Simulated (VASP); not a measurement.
# ZrS₂: electron bands

ZrS₂ (space group P3̄m1, No. 164); a = 3.661 Å and c = 5.827 Å. These bands were calculated in VASP with the r²SCAN functional and spin–orbit coupling (a plane-wave cutoff of 350 eV and 6 × 6 × 4 k-points). Dots are the computed points. Zero is the top of the valence band.

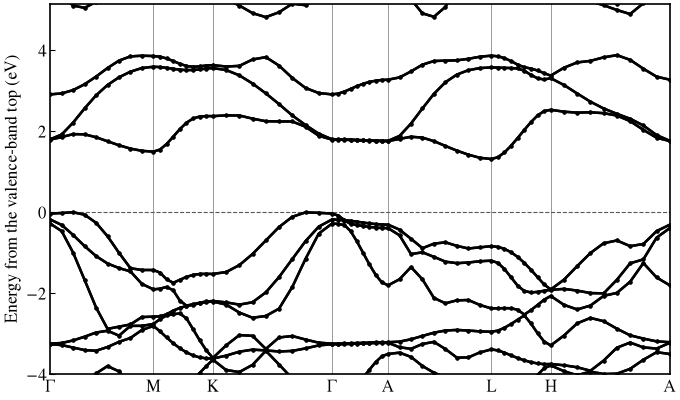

## Exercises

1. Where on the path does the valence band peak?
2. Where does the lowest empty state lie?
3. Is the gap on this path direct, and how large is it?

## Answers

1. Between Γ and M (about 22 % of the way from Γ). Another maximum, between Γ and K (about 22 % of the way from Γ), lies only 3 meV lower.
2. At L.
3. Indirect, 1.32 eV; the smallest vertical gap is 1.83 eV.

Cost of the run (VASP, SCF and bands, r2SCAN, spin-orbit, ZrS2, 3 atoms, k-mesh 6×6×4, cutoff 350 eV): 98 s of wall time on 4 MPI ranks of Intel Xeon 6975P-C (Granite Rapids), shared host.
